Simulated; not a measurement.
# AlN (F-43m) under uniaxial strain along [001]

Aim: how do the optical modes of AlN (F-43m) shift and split under this strain?

Main program and level: unnamed code; DFT LDA, scalar-relativistic, plane waves, PAW; PAW set soft_1.

## (1) The starting structure

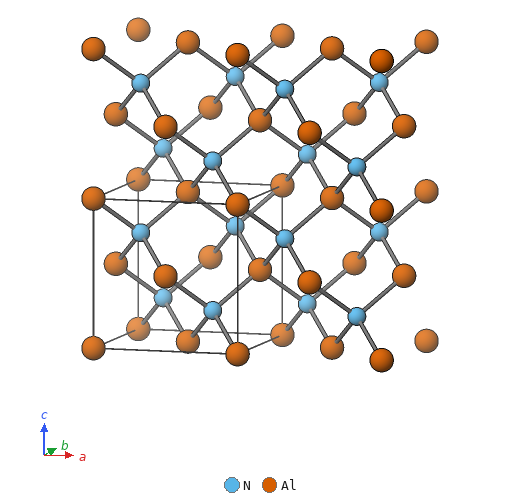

The starting structure, seen slightly off an axis (nitrogen blue, aluminium orange). 2×1×2 cells are drawn. This picture shows the conventional cell, with its axes. Bonds to atoms that aren't drawn are left out. Some periodic images of atoms are drawn too.

Structure file:

```cif
data_structure
_symmetry_space_group_name_H-M 'F-43m'
_symmetry_Int_Tables_number 216
_cell_length_a 4.3680
_cell_length_b 4.3680
_cell_length_c 4.3680
_cell_angle_alpha 90.000
_cell_angle_beta 90.000
_cell_angle_gamma 90.000
_cell_volume 83.34
loop_
_atom_site_label
_atom_site_type_symbol
_atom_site_symmetry_multiplicity
_atom_site_Wyckoff_symbol
_atom_site_fract_x
_atom_site_fract_y
_atom_site_fract_z
_atom_site_occupancy
N1 N 4 d 0.25000 0.25000 0.75000 1
Al1 Al 4 a 0.00000 0.00000 0.00000 1
```

## (2) Relaxation

Harmonic phonons are second derivatives at a point where the forces vanish, and they are wanted at zero stress, so atoms and cell are relaxed first.

The input, input.yaml:

```yaml
crystal:
  lattice:
    - [0.0, 2.1839935596, 2.1839935596]
    - [2.1839935596, 0.0, 2.1839935596]
    - [2.1839935596, 2.1839935596, 0.0]
  atoms:
    - { symbol: "N", position: [0.25, 0.25, 0.25] }
    - { symbol: Al, position: [0.0, 0.0, 0.0] }
kpoints:
  mp_grid: { grid: [10, 10, 10] }
hamiltonian:
  xc: lda
  pseudopotentials: { kind: paw, paw: { folder: soft_1 }, xc_functional: pbe }
scf:
  occupations: { method: gaussian, width: 0.02 }
output:
  forces: true
  stress: true
  eigenvalues: true
  write_density: true
  write_potential: true
  elf: true
  volumetric_format: npy
relax:
  adjacent_minimum: "off"
  f_tol: 0.005
  max_steps: 80
  cell: { stress_tol: 0.05 }
```

Started as:

```console
$ dft run input.yaml --threads 4 --pin off --max-ram 10240MiB --backend cpu --events-out ev --progress --plain --runs-dir out
```

Numbers of over 12 decimals in the logs are rounded to 6 here.

The log of the run:

```text
Engine: dft, aarch64-unknown-linux-gnu
Pseudopotentials: kind: paw
Pseudopotential: N, paw, valence charge 5, recommended cutoff 420 eV (normal), soft_1/N.paw
Pseudopotential: Al, paw, valence charge 3, recommended cutoff 420 eV (normal), soft_1/Al.paw
Functional definition: SPW92
  exchange = slater_x
  correlation = pw_c
Crystal: 2 atoms, lattice volume = 20.835 Å³
Basis set: ecut = 420 eV, 411 PW (Γ)
Bands: 8, of which v1, the nominal top of the filled ones, is band 4 counted from 1 (3 counted from 0)
Symmetry: 24 space group operations
Space group: F-43m (ITA 216), of the structure as read, at distance tolerance 2.8e-5 Å
k-points: 47 of 1000 (time reversal used)
Non-local potential: N, projectors of the file, l = 0: 2, l = 1: 2, l = 2: 1
Non-local potential: Al, projectors of the file, l = 0: 2, l = 1: 2, l = 2: 1
PAW form: soft (Blöchl's): semilocal exchange-correlation on the pseudo side does not see the compensation charge
PAW frozen core: N, regenerated for the run's functional, and the local potential with it (the file was generated under x = pbe(κ = 0.804, μ = 0.219515), c = pbe(β = 0.066725))
PAW frozen core: Al, regenerated for the run's functional, and the local potential with it (the file was generated under x = pbe(κ = 0.804, μ = 0.219515), c = pbe(β = 0.066725))
PAW one-centre angular grid: N, 110 points (default); XC on 64 Gauss nodes
PAW one-centre angular grid: Al, 110 points (default); XC on 64 Gauss nodes
Initial density: superposition of atomic densities (chi_scale 0.1, normalization cell, long waves kept (reshape's long-wave potential 0.00 eV rms))
Initial wavefunctions: pseudopotential atomic-orbital guess
Functional: x = slater, c = lda
SCF iter   1: F=—  HF=-891.283016 eV  |F-HF|=—  |Δ(HF+E_count)|=         —  Δρ=1.34e-1  dr2=4.56e0  ethr=3.10e-3  ⟨swp⟩=4.6  Hψ=2749  notcnv=0
preconditioner: auto → none  [insulator: Δε(μ)=5.576 eV  Ē_g=16.419 eV  σ=0.020 eV  W_gap=1.00  n_scr=0 (ndim 8)  ℏωp=23.0 eV  f_vac=0.000  D(μ)=0.00/eV (n_scr^D=0)  ε∞_Penn≈3.0]
SCF iter   2: F=—  HF=-890.059087 eV  |F-HF|=—  |Δ(HF+E_count)|=    1.22e0  Δρ=7.75e-2  dr2=7.73e-1  ethr=3.10e-3  ⟨swp⟩=3.0  Hψ=1257  notcnv=0
SCF iter   3: F=—  HF=-889.827002 eV  |F-HF|=—  |Δ(HF+E_count)|=   2.32e-1  Δρ=2.20e-2  dr2=5.21e-2  ethr=3.10e-3  ⟨swp⟩=2.4  Hψ=907  notcnv=0
SCF iter   4: F=—  HF=-889.807047 eV  |F-HF|=—  |Δ(HF+E_count)|=   2.00e-2  Δρ=1.00e-3  dr2=7.65e-5  ethr=6.51e-4  ⟨swp⟩=2.0  Hψ=619  notcnv=0
SCF iter   5: F=—  HF=-889.807007 eV  |F-HF|=—  |Δ(HF+E_count)|=   4.02e-5  Δρ=2.82e-4  dr2=5.58e-6  ethr=9.56e-7  ⟨swp⟩=2.0  Hψ=556  notcnv=0
SCF iter   6: F=-889.807003 eV  HF=-889.807003 eV  |F-HF|=3.82e-8  |Δ(HF+E_count)|=   3.43e-6  Δρ=2.78e-5  dr2=7.66e-8  ethr=1.25e-9  ⟨swp⟩=5.2  Hψ=1925  notcnv=0
SCF 1 converged in 6 iterations: F = -889.807003 eV  dr2 = 7.66e-8
  greatest PAW one-centre occupation: 0.782 electrons in one spin orbital (limit 2), on the N atom at site 0 (counted from 0), in its partial waves of l = 0
relax step   1: F+E_penalty+E_count = -889.80700307 eV  Δ(F+E_penalty+E_count) = +0.000e0 eV  max|allowed force component| = 2.313e-16 eV/Å  Δτ_max = 0.0000 Å  P = -3.622 GPa  Ω = 20.835 Å³  (6 SCF iters, dr2 threshold 1.00e-7 eV, accepted)
Crystal: 2 atoms, lattice volume = 20.652 Å³
Initial density: handed on by an earlier stage of this run
Initial wavefunctions: those handed on with the density
iter 1 solved again at ethr=1.27e-5 eV; its pass at ethr=3.10e-3 eV (dr2=1.01e-3 eV) is discarded
SCF iter   1: F=—  HF=-889.810876 eV  |F-HF|=—  |Δ(HF+E_count)|=         —  Δρ=2.08e-3  dr2=1.02e-3  ethr=1.27e-5  ⟨swp⟩=1.0  Hψ=3045  notcnv=0
preconditioner: auto → none  [insulator: Δε(μ)=3.278 eV  Ē_g=15.313 eV  σ=0.020 eV  W_gap=1.00  n_scr=0 (ndim 8)  ℏωp=23.1 eV  f_vac=0.000  D(μ)=0.00/eV (n_scr^D=0)  ε∞_Penn≈3.3]
SCF iter   2: F=—  HF=-889.810605 eV  |F-HF|=—  |Δ(HF+E_count)|=   2.70e-4  Δρ=1.03e-3  dr2=1.56e-4  ethr=1.27e-5  ⟨swp⟩=2.2  Hψ=708  notcnv=0
SCF iter   3: F=—  HF=-889.810553 eV  |F-HF|=—  |Δ(HF+E_count)|=   5.20e-5  Δρ=1.91e-4  dr2=5.20e-6  ethr=1.96e-6  ⟨swp⟩=2.5  Hψ=541  notcnv=0
SCF iter   4: F=-889.810550 eV  HF=-889.810550 eV  |F-HF|=4.84e-9  |Δ(HF+E_count)|=   3.66e-6  Δρ=1.30e-5  dr2=1.68e-8  ethr=2.50e-9  ⟨swp⟩=5.3  Hψ=1956  notcnv=0
SCF 2 converged in 4 iterations: F = -889.810550 eV  dr2 = 1.68e-8
relax step   2: F+E_penalty+E_count = -889.81054970 eV  Δ(F+E_penalty+E_count) = -3.547e-3 eV  max|allowed force component| = 1.411e-16 eV/Å  Δτ_max = 0.0000 Å  P = -1.825 GPa  Ω = 20.652 Å³  energy of the carried Pulay correction = +4.296e-4 eV  (4 SCF iters, dr2 threshold 2.00e-7 eV, accepted)
Crystal: 2 atoms, lattice volume = 20.469 Å³
iter 1 solved again at ethr=1.31e-5 eV; its pass at ethr=3.10e-3 eV (dr2=1.05e-3 eV) is discarded
SCF iter   1: F=—  HF=-889.812339 eV  |F-HF|=—  |Δ(HF+E_count)|=         —  Δρ=2.13e-3  dr2=1.06e-3  ethr=1.31e-5  ⟨swp⟩=1.0  Hψ=3044  notcnv=0
preconditioner: auto → none  [insulator: Δε(μ)=3.282 eV  Ē_g=15.400 eV  σ=0.020 eV  W_gap=1.00  n_scr=0 (ndim 8)  ℏωp=23.2 eV  f_vac=0.000  D(μ)=0.00/eV (n_scr^D=0)  ε∞_Penn≈3.3]
SCF iter   2: F=—  HF=-889.812058 eV  |F-HF|=—  |Δ(HF+E_count)|=   2.81e-4  Δρ=1.03e-3  dr2=1.57e-4  ethr=1.31e-5  ⟨swp⟩=2.2  Hψ=709  notcnv=0
SCF iter   3: F=—  HF=-889.812006 eV  |F-HF|=—  |Δ(HF+E_count)|=   5.15e-5  Δρ=1.91e-4  dr2=5.13e-6  ethr=1.96e-6  ⟨swp⟩=2.5  Hψ=541  notcnv=0
SCF iter   4: F=-889.812002 eV  HF=-889.812002 eV  |F-HF|=4.49e-9  |Δ(HF+E_count)|=   3.74e-6  Δρ=1.31e-5  dr2=1.67e-8  ethr=2.50e-9  ⟨swp⟩=5.3  Hψ=1960  notcnv=0
SCF 3 converged in 4 iterations: F = -889.812002 eV  dr2 = 1.67e-8
  greatest PAW one-centre occupation: 0.783 electrons in one spin orbital (limit 2), on the N atom at site 0 (counted from 0), in its partial waves of l = 0
relax step   3: F+E_penalty+E_count = -889.81200247 eV  Δ(F+E_penalty+E_count) = -1.453e-3 eV  max|allowed force component| = 1.342e-16 eV/Å  Δτ_max = 0.0000 Å  P = +0.046 GPa  Ω = 20.469 Å³  energy of the carried Pulay correction = +8.618e-4 eV  (4 SCF iters, dr2 threshold 2.00e-7 eV, accepted)
Initial wavefunctions: pseudopotential atomic-orbital guess (no wavefunctions were taken with the density)
iter 1 solved again at ethr=5.11e-8 eV; its pass at ethr=3.10e-3 eV (dr2=4.09e-6 eV) is discarded
SCF iter   1: F=—  HF=-889.811238 eV  |F-HF|=—  |Δ(HF+E_count)|=         —  Δρ=9.01e-5  dr2=2.61e-7  ethr=5.11e-8  ⟨swp⟩=2.8  Hψ=3879  notcnv=0
preconditioner: auto → none  [insulator: Δε(μ)=3.249 eV  Ē_g=15.384 eV  σ=0.020 eV  W_gap=1.00  n_scr=0 (ndim 8)  ℏωp=23.2 eV  f_vac=0.000  D(μ)=0.00/eV (n_scr^D=0)  ε∞_Penn≈3.3]
SCF iter   2: F=—  HF=-889.811238 eV  |F-HF|=—  |Δ(HF+E_count)|=   7.38e-7  Δρ=4.23e-5  dr2=7.38e-8  ethr=3.27e-9  ⟨swp⟩=2.6  Hψ=544  notcnv=0
SCF iter   3: F=—  HF=-889.811238 eV  |F-HF|=—  |Δ(HF+E_count)|=   1.67e-8  Δρ=1.74e-5  dr2=1.33e-8  ethr=9.22e-10  ⟨swp⟩=2.1  Hψ=522  notcnv=0
SCF iter   4: F=—  HF=-889.811238 eV  |F-HF|=—  |Δ(HF+E_count)|=   1.31e-9  Δρ=1.19e-6  dr2=6.41e-11  ethr=1.67e-10  ⟨swp⟩=2.7  Hψ=554  notcnv=0
SCF iter   5: F=-889.811238 eV  HF=-889.811238 eV  |F-HF|=0.00e0  |Δ(HF+E_count)|=  2.46e-11  Δρ=2.05e-8  dr2=4.12e-14  ethr=1.00e-12  ⟨swp⟩=4.6  Hψ=1172  notcnv=0
SCF 4 converged in 5 iterations: F = -889.811238 eV  dr2 = 4.12e-14
relax step   4: F+E_penalty+E_count = -889.81123831 eV  Δ(F+E_penalty+E_count) = +7.642e-4 eV  max|allowed force component| = 1.365e-16 eV/Å  Δτ_max = 0.0000 Å  P = -0.030 GPa  Ω = 20.469 Å³  stress off target by 3.00e-2 GPa  SCF on the basis re-selected at this cell (its energy is not comparable with the rows above)  (5 SCF iters)
basis re-selected at this cell: Δ(F+E_penalty+E_count) = +7.642e-4 eV, ΔP = -0.076 GPa vs the last step (what re-selecting the basis moved, of the pressure what is left beyond the Pulay correction that the steps carried, after the strain that the cell walked since its last selection, with what the two solves' SCF thresholds leave and, on support functions, any second-order correction that the steps lacked; it is no m [...]
SCF converged after 5 iterations
Free energy (F): -889.811238 eV
Harris-Foulkes:  -889.811238 eV  (|F-HF|=0.00e0)
Internal energy: -889.811238 eV  (E = F + TS)
E sigma→0 (E₀):  -889.811238 eV
Fermi energy:    8.478880 eV
--- Per-component energies (eV) ---
  E_band       = 14.515823
  E_kinetic    = 156.772690
  E_local      = -208.064101  (includes V_loc(G=0)·N_el)
  E_nonlocal   = 46.757489
  E_hartree    = 75.724075
  E_xc         = -98.120220
  E_vxc        = -106.821847  (∫ρ·V_xc dr)
  E_paw        = -564.659863  (= ΣΔE_a)
  E_vpaw       = -25.577448  (= ΣTr[D̂ρ^β])
  E_aug_tail   = 0.000892  (compensation charges beyond the density's cutoff)
  E_ewald      = -298.357962
  E_core_change = 0.135761  (= ΣΔE_core)
  E_smearing   = -0.000000  (= −TS)
  E_closure    = -0.000000  (closes the sum)
  Σ components = -889.811238   (vs F -889.811238, Δ=0.00e0)
--- Forces (eV/Å), atoms counted from 1 ---
  atom   1  N      0.00000000     0.00000000     0.00000000
  atom   2  Al     0.00000000    -0.00000000    -0.00000000
  max |Σ_I F_I| component: 7.86e-17 eV/Å
--- Stress (GPa, compression-positive) ---
       -0.030010       0.000000       0.000000
        0.000000      -0.030010       0.000000
        0.000000       0.000000      -0.030010
  P = ⅓ Tr σ = -0.0300 GPa (-0.300 kbar)
--- Band table (eV; the first three rows and the last of 47) ---
  k-point 0: bands = ["-8.0597", "6.8541", "6.8541", "6.8541", "11.2398", "19.3829", "19.3829", "19.3829"]
  k-point 1: bands = ["-7.9074", "6.0497", "6.8021", "6.8021", "11.8803", "19.0001", "19.5163", "19.5163"]
  k-point 2: bands = ["-7.4729", "4.4316", "6.6725", "6.6725", "12.9745", "18.2132", "19.4350", "19.4350"]
  k-point 46: bands = ["-5.1632", "2.7055", "3.6905", "4.1736", "12.5314", "17.6548", "19.2552", "19.5180"]
--- Relaxed structure (3 steps of the walk, 3 accepted, 1 SCFs on fresh bases) ---
  F+E_penalty+E_count = -889.81123831 eV   max|allowed force component| = 1.365e-16 eV/Å   (the final SCF, on the basis selected at the relaxed cell)
  cell:  # Å, volume = 20.4692 Å³
    - [0, 2.171151, 2.171151]
    - [2.171151, 0, 2.171151]
    - [2.171151, 2.171151, 0]
  atoms:
    - { symbol: N, position: [0.25, 0.25, 0.25] }
    - { symbol: Al, position: [0, 0, 0] }
```

Wall time 1.2 s (4 threads of Arm Neoverse V2, shared host); peak memory 0.27 GiB; 4 s of CPU time.

Step by step:

```csv
step,energy less that of the first step (eV),largest force component (eV/Å),pressure (GPa),volume (Å³)
1,0.0000,0.0000,-3.62,20.83
2,-0.0035,0.0000,-1.82,20.65
3,-0.0050,0.0000,0.05,20.47
4*,-0.0042,0.0000,-0.03,20.47
```

Relaxation steps marked * repeat the geometry before them on a plane-wave basis chosen anew for their cell, so energy and pressure can jump there.

Forces are held to the 24 operations that the run works with; a distortion that breaks them can't arise in this run.

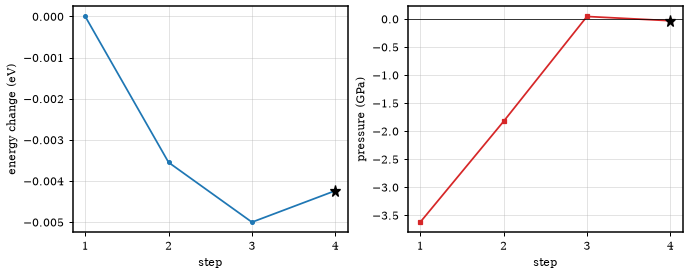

Energy and pressure along the relaxation. Stars mark steps on a basis chosen anew.

```csv
"conventional cell, symmetrised",before,after,change
a (Å),4.368,4.342,-0.6 %
b (Å),4.368,4.342,-0.6 %
c (Å),4.368,4.342,-0.6 %
volume (Å³/atom),10.42,10.23,-1.8 %
```

Final coordinates:

```
N Al
1.0
     0.00000    2.17115    2.17115
     2.17115    0.00000    2.17115
     2.17115    2.17115    0.00000
N Al
1 1
Direct
  0.25000 0.25000 0.25000
  0.00000 0.00000 0.00000
```

Numbers from this step:

| Property | Result |
| --- | --- |
| pressure | -0.03001 GPa |
| gap on the k-mesh | 3.250 eV |
| volume per atom | 10.23 Å³ |

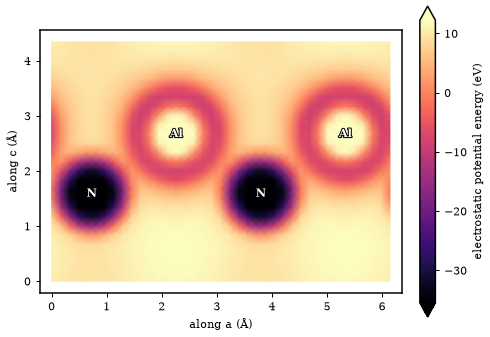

Electrostatic potential energy in the ac plane of a cell with a along [110], b along [-110] and c along [001] of the cube at fractional y = 0.000, with atoms of N and Al within 0.2 Å of it. With pseudopotentials it is smooth inside the atoms' cores, unlike the true potential. The map starts off the cell's origin, so that atoms lie inside it.

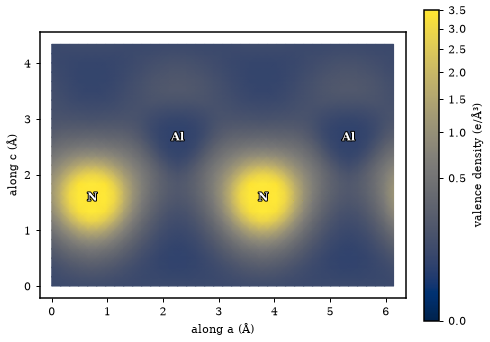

Valence density in the ac plane of a cell with a along [110], b along [-110] and c along [001] of the cube at fractional y = 0.000, with atoms of N and Al within 0.2 Å of it. It is the smooth field of the valence electrons, not physical close to the nuclei. The map starts off the cell's origin, so that atoms lie inside it. The colour scale is stretched toward low values.

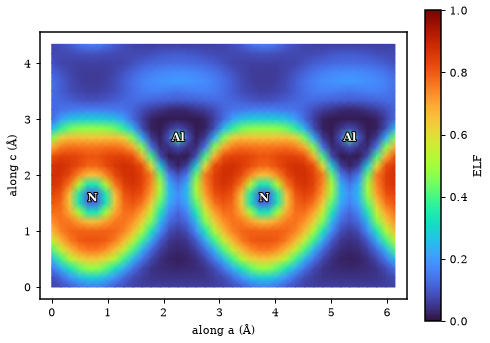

ELF in the ac plane of a cell with a along [110], b along [-110] and c along [001] of the cube at fractional y = 0.000, with atoms of N and Al within 0.2 Å of it. It is the smooth field of the valence electrons, not physical close to the nuclei. The map starts off the cell's origin, so that atoms lie inside it.

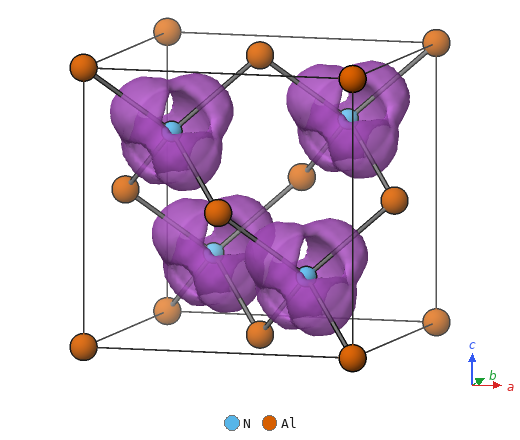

Surface of ELF = 0.8. Bonds to atoms that aren't drawn are left out.

In this step the volume went from 10.42 to 10.23 Å³/atom.

## (3) Tight relaxation

Phonons need small forces and stress, so the relaxation is finished with tight tolerances on 12×12×12 k points.

The input, input.yaml:

```yaml
crystal:
  lattice:
    - [0.0, 2.1711512255, 2.1711512255]
    - [2.1711512255, 0.0, 2.1711512255]
    - [2.1711512255, 2.1711512255, 0.0]
  atoms:
    - { symbol: "N", position: [0.25, 0.25, 0.25] }
    - { symbol: Al, position: [0.0, 0.0, 0.0] }
kpoints:
  mp_grid: { grid: [12, 12, 12] }
hamiltonian:
  xc: lda
  pseudopotentials: { kind: paw, paw: { folder: soft_1 }, xc_functional: pbe }
scf:
  occupations: { method: fixed }
output:
  forces: true
  stress: true
  eigenvalues: true
relax:
  adjacent_minimum: "off"
  f_tol: 0.001
  max_steps: 60
  cell: { stress_tol: 0.01 }
```

The log of the run:

```text
[...]
Crystal: 2 atoms, lattice volume = 20.469 Å³
Basis set: ecut = 420 eV, 411 PW (Γ)
Bands: 8, of which v1, the nominal top of the filled ones, is band 4 counted from 1 (3 counted from 0)
Symmetry: 24 space group operations
[...]
k-points: 72 of 1728 (time reversal used)
[...]
P = ⅓ Tr σ = 0.0009 GPa (0.009 kbar)
--- Band table (eV; the first three rows and the last of 72) ---
[...]
--- Relaxed structure (3 steps of the walk, 3 accepted, 1 SCFs on fresh bases) ---
[...]
cell:  # Å, volume = 20.4662 Å³
    - [0, 2.171045, 2.171045]
    - [2.171045, 0, 2.171045]
    - [2.171045, 2.171045, 0]
  atoms:
    - { symbol: N, position: [0.250000, 0.250000, 0.250000] }
    - { symbol: Al, position: [0, 0, 0] }
[key lines of the parts left out:]
SCF converged after 4 iterations
Free energy (F): -889.811233 eV
Fermi energy:    6.855613 eV
```

Elapsed: 1.5 s, on 4 threads; peak memory 0.28 GiB.

Little changed from the start: no atom moved by 0.005 Å and no cell edge by 0.1 %.

Numbers from this step:

```
pressure : 8.81e-4 GPa
```

The forces vanish by symmetry and the pressure is 0.001 GPa, within the tolerances set. The cell now holds 10.23 Å³/atom.

(Continued in part 2 of 3.)

[Logs are printed without paths, hosts, clocks, repeated set-up lines and the standing remarks that a program may print on its own settings, such as how far it seeks lower states.]

[Hosts, paths, dates, database ids (printed as entryN), source tags and the programs' standing remarks are cut or masked in the printed files.]
